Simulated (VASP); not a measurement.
# Native point defects of MoS2, part 8 of 23

Aim: formation energies of the vacancies and antisites of MoS2, in the two limits of its composition. The start is a cell from a database of measured crystal structures.

VASP 6.6.1, plane waves and PAW; the level of theory is named at each step.

So far. Step 8 (The defect cell, 53 atoms, charge 0, defect Mo vacancy): Levels at the Fermi energy are partly filled: the carrier is shared among close levels or spread over a band.

The database entry behind the starting cell differs from later determinations by our own check (about 0.3 % long), so it need not match the best structure at ambient conditions.

### Step 9. Relax the defect, with spin, charge 0, defect Mo vacancy

This step: PBE, spin-polarised, with small moments to start from; plane waves and PAW (Mo, S) (VASP 6.6.1).

The run without spin left next to no gap between filled and empty levels, so the cell relaxes again with spin allowed, from small moments on four atoms at or near the defect.

Input file INCAR:

```
SYSTEM = Mo17S36
PREC = Normal
ENCUT = 300
EDIFF = 1E-05
NELM = 120
ISMEAR = 0
SIGMA = 0.05
LREAL = Auto
ALGO = Fast
GGA = PE
NBANDS = 200
ISPIN = 2
MAGMOM = 0 0 0 0 0 0 0 0 0 0 0 0 0 0 0 0 0 0 0 0 0 0 0 0 0 0 0 0 0.6 0 0 0 0 0 0 0 0 0 0 0 0 0 0 0 0.6 0 0.6 0.6 0 0 0 0 0
LASPH = .TRUE.
LMAXMIX = 4
LORBIT = 11
LWAVE = True
LCHARG = .FALSE.
NCORE = 8
IBRION = 2
NSW = 40
ISIF = 2
EDIFFG = -0.03
POTIM = 0.4
MAXMIX = 40
ISYM = 0
```

Input file POSCAR:

```
Mo17S36
1.0
    9.5509891260      0.0000000000      0.0000000000
   -4.7754945630      8.2713992145      0.0000000000
    0.0000000000      0.0000000000     13.7636035293
Mo S
17 36
Direct
    0.2182646045      0.4418382932      0.7502820434
    0.2189402695      0.7783071199      0.7502854372
    0.5565906950      0.1146798203      0.7503390485
    0.5562756437      0.4413281575      0.7503228287
    0.5555295565      0.7778215425      0.7502165678
    0.8918530512      0.1144921262      0.7499903464
    0.8891701013      0.4451692483      0.7501657760
    0.8916093526      0.7777742111      0.7503249611
    0.1110910198      0.2221725706      0.2500309065
    0.1111185668      0.5555612618      0.2500254380
    0.1110832595      0.8889249878      0.2500181144
    0.4442862217      0.2221417648      0.2500188093
    0.4443914797      0.5554801013      0.2500237580
    0.4443930968      0.8889147622      0.2500288565
    0.7778390221      0.2221461817      0.2500305922
    0.7778346107      0.5556863554      0.2500221714
    0.7779063776      0.8889521584      0.2500256211
    0.2221109486      0.1110553727      0.3636175696
    0.2221477769      0.4443208655      0.3635983216
    0.2221463759      0.7778283241      0.3636019929
    0.5555348169      0.1111516147      0.3635669185
    0.5555357263      0.4443838853      0.3635617596
    0.5556289095      0.7778119947      0.3635286709
    0.8889877358      0.1110827024      0.3636284879
    0.8888651384      0.4444364034      0.3635253682
    0.8889800895      0.7778909222      0.3636214103
    0.1091539237      0.2254247808      0.8627249230
    0.1098434882      0.5558564152      0.8638812236
    0.1086989008      0.8850585712      0.8629495650
    0.4507264351      0.2252150074      0.8635433043
    0.4432908247      0.5534552567      0.8631621576
    0.4438763637      0.8902910968      0.8633663138
    0.7792429908      0.2239075002      0.8637624710
    0.7786167871      0.5553207234      0.8639675167
    0.7795303858      0.8901982098      0.8633587110
    0.2221043155      0.1110588234      0.1364120393
    0.2221518257      0.4443361009      0.1364380764
    0.2221557187      0.7778262326      0.1364405689
    0.5555432704      0.1111432364      0.1364746637
    0.5555321781      0.4443904220      0.1364698454
    0.5556159355      0.7778107671      0.1365149596
    0.8889861110      0.1110856116      0.1364183079
    0.8888683512      0.4444273924      0.1365145781
    0.8889756614      0.7778960291      0.1364114365
    0.1087569621      0.2254978858      0.6373093050
    0.1099677845      0.5559252191      0.6365801861
    0.1090237165      0.8857166886      0.6381208709
    0.4491825244      0.2246456412      0.6378097262
    0.4431628060      0.5532946922      0.6374129376
    0.4438417776      0.8902669956      0.6371598979
    0.7787559030      0.2239161638      0.6365491259
    0.7784934643      0.5554311112      0.6365632989
    0.7795264771      0.8899168472      0.6370027239
```

Input file KPOINTS:

```
Automatic mesh
0
Gamma
2 2 1
0 0 0
```

Potentials, in the order of the species: Mo and S (PBE family, release 64).

Command:

```sh
mpirun -np 8 vasp_std
```

What it wrote:

```text
[... set-up lines as in an earlier step ...]
 entering main loop
       N       E                     dE             d eps       ncg     rms          rms(c)
DAV:   1     0.131845631949E+04    0.13185E+04   -0.10172E+05  3240   0.895E+02
DAV:   2    -0.260576874322E+03   -0.15790E+04   -0.15051E+04  4008   0.223E+02
DAV:   3    -0.397567991504E+03   -0.13699E+03   -0.13474E+03  3952   0.656E+01
DAV:   4    -0.403372800203E+03   -0.58048E+01   -0.57726E+01  4536   0.137E+01
DAV:   5    -0.403507579251E+03   -0.13478E+00   -0.13437E+00  4224   0.222E+00    0.109E+02
RMM:   6    -0.382652892038E+03    0.20855E+02   -0.19076E+02  3466   0.190E+01    0.353E+01
RMM:   7    -0.377790515937E+03    0.48624E+01   -0.51539E+01  3220   0.116E+01    0.322E+01
RMM:   8    -0.374387338143E+03    0.34032E+01   -0.15901E+01  3227   0.719E+00    0.659E+00
RMM:   9    -0.374131027902E+03    0.25631E+00   -0.47463E+00  3418   0.365E+00    0.301E+00
RMM:  10    -0.374145536629E+03   -0.14509E-01   -0.12983E+00  3692   0.175E+00    0.226E+00
RMM:  11    -0.374095262602E+03    0.50274E-01   -0.38350E-01  3330   0.106E+00    0.724E-01
RMM:  12    -0.374113681085E+03   -0.18418E-01   -0.13469E-01  3746   0.543E-01    0.560E-01
RMM:  13    -0.374114934795E+03   -0.12537E-02   -0.26198E-02  3704   0.233E-01    0.357E-01
RMM:  14    -0.374116396741E+03   -0.14619E-02   -0.71259E-03  3930   0.114E-01    0.279E-01
RMM:  15    -0.374118257150E+03   -0.18604E-02   -0.27463E-03  3418   0.784E-02    0.225E-01
RMM:  16    -0.374119828869E+03   -0.15717E-02   -0.17560E-03  3501   0.625E-02    0.209E-01
RMM:  17    -0.374120063424E+03   -0.23456E-03   -0.53384E-04  3697   0.292E-02    0.212E-01
RMM:  18    -0.374119405958E+03    0.65747E-03   -0.19424E-04  2908   0.235E-02    0.224E-01
RMM:  19    -0.374116644752E+03    0.27612E-02   -0.34731E-03  4593   0.835E-02    0.240E-01
RMM:  20    -0.374112798136E+03    0.38466E-02   -0.44910E-03  4846   0.931E-02    0.317E-01
RMM:  21    -0.374121794362E+03   -0.89962E-02   -0.23626E-02  5246   0.228E-01    0.208E-01
RMM:  22    -0.374124573056E+03   -0.27787E-02   -0.71656E-03  5032   0.113E-01    0.895E-02
RMM:  23    -0.374124443117E+03    0.12994E-03   -0.10526E-03  3934   0.577E-02    0.109E-01
RMM:  24    -0.374124068625E+03    0.37449E-03   -0.38362E-03  4765   0.920E-02    0.166E-01
RMM:  25    -0.374124454176E+03   -0.38555E-03   -0.15349E-04  3084   0.223E-02    0.121E-01
RMM:  26    -0.374124907238E+03   -0.45306E-03   -0.60901E-04  3675   0.370E-02    0.151E-02
RMM:  27    -0.374124894488E+03    0.12750E-04   -0.22446E-05  2128   0.942E-03    0.261E-02
RMM:  28    -0.374124907176E+03   -0.12688E-04   -0.10080E-04  2858   0.151E-02    0.150E-02
RMM:  29    -0.374124916630E+03   -0.94534E-05   -0.96914E-06  1825   0.610E-03
   1 F= -.37412492E+03 E0= -.37411947E+03  d E =-.374125E+03  mag=     2.4649
 curvature:   0.00 expect dE= 0.000E+00 dE for cont linesearch  0.000E+00
 trial: gam= 0.00000 g(F)=  0.128E-01 g(S)=  0.000E+00 ort = 0.000E+00 (trialstep = 0.100E+01)
 search vector abs. value=  0.128E-01
 bond charge predicted
       N       E                     dE             d eps       ncg     rms          rms(c)
DAV:   1    -0.374131548249E+03   -0.66411E-02   -0.12597E+00  3680   0.173E+00    0.452E-01
RMM:   2    -0.374122592709E+03    0.89555E-02   -0.24409E-02  3204   0.277E-01    0.640E-01
RMM:   3    -0.374125474120E+03   -0.28814E-02   -0.32584E-02  3203   0.309E-01    0.363E-01
RMM:   4    -0.374131726001E+03   -0.62519E-02   -0.46402E-03  3219   0.123E-01    0.152E-01
RMM:   5    -0.374131210295E+03    0.51571E-03   -0.35604E-03  3198   0.994E-02    0.202E-01
RMM:   6    -0.374132031144E+03   -0.82085E-03   -0.19147E-03  3183   0.762E-02    0.839E-02
RMM:   7    -0.374132249669E+03   -0.21852E-03   -0.36754E-04  2986   0.272E-02    0.187E-02
RMM:   8    -0.374132251866E+03   -0.21976E-05   -0.11111E-04  2700   0.108E-02    0.215E-02
RMM:   9    -0.374132258456E+03   -0.65894E-05   -0.15673E-05  1857   0.530E-03
   2 F= -.37413226E+03 E0= -.37412744E+03  d E =-.734183E-02  mag=     2.4929
[...]
3 F= -.37413242E+03 E0= -.37412760E+03  d E =-.750834E-02  mag=     2.4915
[...]
4 F= -.37413522E+03 E0= -.37413038E+03  d E =-.279848E-02  mag=     2.4894
[...]
5 F= -.37413653E+03 E0= -.37413165E+03  d E =-.410407E-02  mag=     2.4932
 curvature:  -1.39 expect dE=-0.384E-03 dE for cont linesearch -0.112E-03
 ZBRENT: extrapolating
 opt :   2.4171  next Energy=  -374.136650 (dE=-0.422E-02)
 bond charge predicted
       N       E                     dE             d eps       ncg     rms          rms(c)
DAV:   1    -0.374136553516E+03   -0.28252E-04   -0.33960E-02  3568   0.266E-01    0.111E-01
RMM:   2    -0.374136669529E+03   -0.11601E-03   -0.12818E-03  3030   0.629E-02    0.257E-02
RMM:   3    -0.374136700575E+03   -0.31046E-04   -0.30699E-04  3093   0.269E-02    0.147E-02
RMM:   4    -0.374136705281E+03   -0.47059E-05   -0.49249E-05  2302   0.106E-02
   6 F= -.37413671E+03 E0= -.37413181E+03  d E =-.428031E-02  mag=     2.4907
 curvature:  -1.50 expect dE=-0.400E-03 dE for cont linesearch -0.904E-06
 trial: gam= 0.07115 g(F)=  0.266E-03 g(S)=  0.000E+00 ort = 0.504E-04 (trialstep = 0.131E+01)
 search vector abs. value=  0.294E-03
 reached required accuracy - stopping structural energy minimisation
 writing wavefunctions
```

It took 3.4 min on 8 MPI ranks of Intel Xeon 6975P-C (Granite Rapids), shared host; peak memory 1.5 GiB.

Parts of OUTCAR (step 9):

```text
   NELECT =     318.0000    total number of electrons

 E-fermi :   4.1531

 spin component 1
 k-point     1 :       0.0000    0.0000    0.0000
  band No.  band energies     occupation
    ...
    155       3.6742      1.00000
    156       3.6752      1.00000
    157       3.7590      1.00000
    158       3.8973      1.00000
    159       3.9036      1.00000
    160       4.3134      0.00000
    161       4.3683      0.00000
    162       4.3849      0.00000
    163       5.3026      0.00000
    164       5.3463      0.00000
    ...

 k-point     2 :       0.5000    0.0000    0.0000
  band No.  band energies     occupation
    ...
    157       3.4322      1.00000
    158       3.4880      1.00000
    159       3.8609      1.00000
    160       4.0158      0.99995
    161       4.1288      0.75383
    162       4.5470      0.00000
    163       5.4426      0.00000
    164       5.4601      0.00000
    165       5.7020      0.00000
    166       5.7712      0.00000
    ...

  Total        0.0977644     -0.1653260     -1.7062054      0.0162737     -0.0001456     -0.0214916
  in kB        0.1440562     -0.2436083     -2.5140993      0.0239793     -0.0002146     -0.0316679
  external PRESSURE =      -0.8712171 kB  Pullay stress =       0.0000000 kB

 POSITION                                       TOTAL-FORCE (eV/Angst)
 -----------------------------------------------------------------------------------
     -0.02645      3.66657     10.32571         0.020272     -0.003978      0.005722
     -1.61498      6.42834     10.32734        -0.004941      0.012762     -0.001125
      4.77900      0.94593     10.32703        -0.017305     -0.015923      0.002430
      3.20682      3.66412     10.32709        -0.011229      0.002030      0.002438
      1.59177      6.43493     10.32568         0.000259     -0.005962      0.007631
      7.95840      0.94351     10.32377         0.003151     -0.012210      0.008094
      6.36657      3.68151     10.32516         0.001425     -0.004456      0.013015
      4.79254      6.42533     10.32630        -0.001421      0.024874      0.008756
      0.00005      1.83769      3.44148        -0.000037      0.000187     -0.005321
     -1.59187      4.59525      3.44138        -0.000471     -0.000538     -0.005348
     -3.18404      7.35263      3.44138         0.000265      0.000019     -0.004337
      3.18251      1.83745      3.44128         0.000869      0.000396     -0.004058
      1.59170      4.59466      3.44136        -0.000143     -0.000314     -0.005407
     -0.00061      7.35255      3.44141        -0.000240      0.000243     -0.004826
      6.36826      1.83758      3.44144         0.000044      0.000158     -0.006245
      4.77549      4.59628      3.44134         0.000245      0.000323     -0.005415
      3.18458      7.35289      3.44133        -0.001319     -0.000646     -0.004621
      1.59109      0.91862      5.00467         0.000019     -0.000002      0.004473
     -0.00016      3.67513      5.00435         0.000145      0.001874      0.004525
     -1.59280      6.43370      5.00444         0.000110      0.000218      0.003309
      4.77513      0.91944      5.00392        -0.000495     -0.000191      0.003350
      3.18380      3.67571      5.00388        -0.000391     -0.000035      0.003431
      1.59233      6.43360      5.00354         0.001641      0.001140      0.002028
      7.96015      0.91888      5.00473        -0.000071     -0.000156      0.003903
[...]
-----------------------------------------------------------------------------------
    total drift:                                0.004002     -0.003179     -0.002167

  FREE ENERGIE OF THE ION-ELECTRON SYSTEM (eV)
  ---------------------------------------------------
  free  energy   TOTEN  =      -374.1367052813 eV

  energy  without entropy=     -374.1269243310  energy(sigma->0) =     -374.13181481

 magnetization (x)
# of ion       s       p       d       tot
------------------------------------------
    1        0.002   0.003   0.104   0.110
    2        0.003   0.004   0.118   0.124
    3        0.003   0.003   0.119   0.125
    4        0.002   0.003   0.105   0.110
    5       -0.001  -0.001  -0.016  -0.017
    6        0.003   0.004   0.124   0.130
    7        0.002   0.003   0.012   0.017
    8        0.003   0.004   0.122   0.129
    9       -0.000  -0.000  -0.001  -0.001
   10       -0.000   0.000  -0.000  -0.000
   11       -0.000  -0.000  -0.001  -0.001
   12       -0.000  -0.000  -0.001  -0.001
   13       -0.000   0.000  -0.001  -0.000
   14       -0.000   0.000  -0.001  -0.000
   15       -0.000   0.000  -0.000  -0.000
   16       -0.000   0.000  -0.000  -0.000
   17       -0.000   0.000  -0.001  -0.000
   18       -0.000   0.000   0.000   0.000
   19        0.000   0.000   0.000   0.000
   20        0.000   0.000   0.000   0.000
   21        0.000   0.000   0.000   0.000
   22        0.000   0.000   0.000   0.000
   23       -0.000   0.000   0.000   0.000
[...]
--------------------------------------------------
tot          0.055   1.073   0.682   1.810

[... 6 parts as in an earlier step ...]

[... 10 further parts left out ...]
```

Step by step:

```
step  energy less that of the first step (eV)  largest force (eV/Å)
   1                                   0.0000                0.2387
   2                                  -0.0073                0.1021
   3                                  -0.0075                0.1062
   4                                  -0.0103                0.0666
   5                                  -0.0116                0.0342
   6                                  -0.0118                0.0264
```

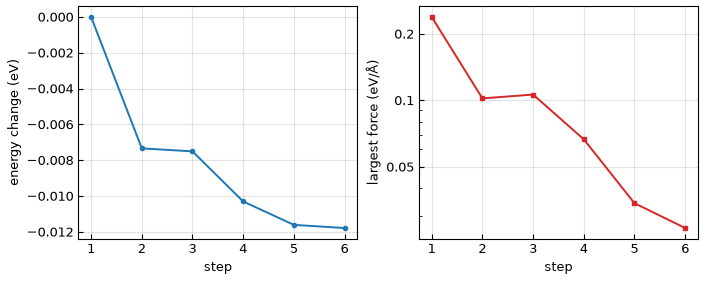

Energy and largest force along the relaxation.

The atoms that moved most (Å):

```
atom      dx      dy      dz  length
 S30  -0.005  -0.003  -0.014   0.015
 S27   0.004  -0.006  -0.014   0.015
 S45   0.004  -0.004   0.013   0.014
 Mo2   0.011  -0.009   0.001   0.014
 S29   0.001   0.005  -0.013   0.014
 Mo4   0.001   0.014   0.000   0.014
 Mo6  -0.013  -0.003   0.001   0.013
 S48  -0.004  -0.002   0.012   0.013
```

Numbers from this step:

| Quantity | Value |
| --- | --- |
| electronic cycles | 61 |
| free energy (TOTEN) | -374.1367 eV |
| energy at zero smearing | -374.1318 eV |
| Fermi energy | 4.153 eV |
| moment of the cell, from the last line of the log | 2.49 μB |

Spin moment in the PAW sphere by element, in μB:

```
element  atoms   mean  spread (r.m.s.)   least  largest
     Mo     17  0.043            0.059  -0.017    0.130
      S     36  0.030            0.061   0.000    0.167
```

The atoms nearest the centre:

```
atom  distance (Å)  spin moment in the PAW sphere (μB)
 S47          2.41                               0.165
 S29          2.42                               0.166
 S48          2.42                               0.163
 S27          2.42                               0.163
 S45          2.43                               0.167
 S30          2.44                               0.167
 Mo2          3.18                               0.124
 Mo8          3.18                               0.129
 Mo6          3.18                               0.130
 Mo4          3.18                               0.110
 Mo3          3.19                               0.125
 Mo1          3.19                               0.110
 S49          3.97                               0.005
 S50          3.97                               0.005
```

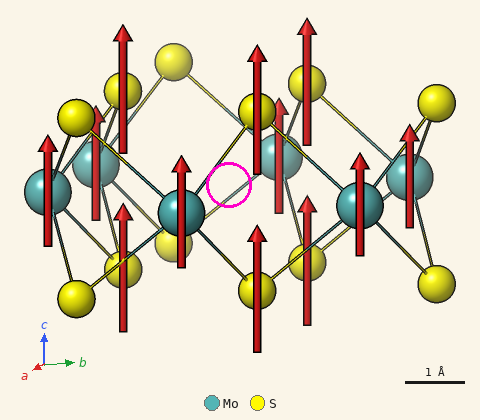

Spin moment in the PAW sphere as arrows, the longest 0.167 μB. Up and down stand for the sign. Atoms within 5 Å of the centre. A ring marks the centre wherever it is empty. Arrows give size and sign along the axis of quantisation, drawn up and down the page.

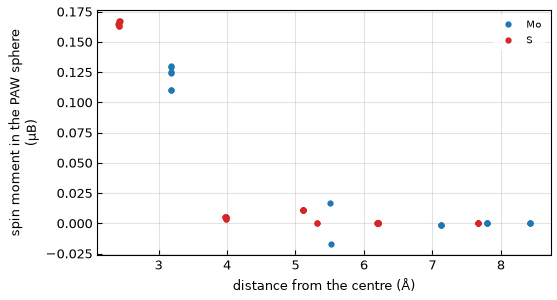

Spin moment in the PAW sphere against distance from the centre.

The run ended after 6 ionic steps, 0.012 eV below its first step, once the forces on the free atoms met EDIFFG = -0.03.

The 6 first neighbours (S) lie 2.41 Å from the site in the perfect crystal and 2.42 Å on average after the relaxation (+0.4 %).

Levels at the Fermi energy are partly filled: the carrier is shared among close levels or spread over a band.

(Part 8 of 23 ends here.)

[Lines on the potential files, build, host, timing and source positions are cut from VASP's logs without a mark.]

[Logs are printed without paths, hosts, clocks, repeated set-up lines and the standing remarks that a program may print on its own settings, such as how far it seeks lower states.]

[Hosts, paths, dates, database ids (printed as entryN), source tags and the programs' standing remarks are cut or masked in the printed files.]

[Runs that stopped without an error message from VASP are left out.]

[In band tables of VASP the shares of atoms and orbitals are scaled to a sum of 1 inside the atoms' spheres.]
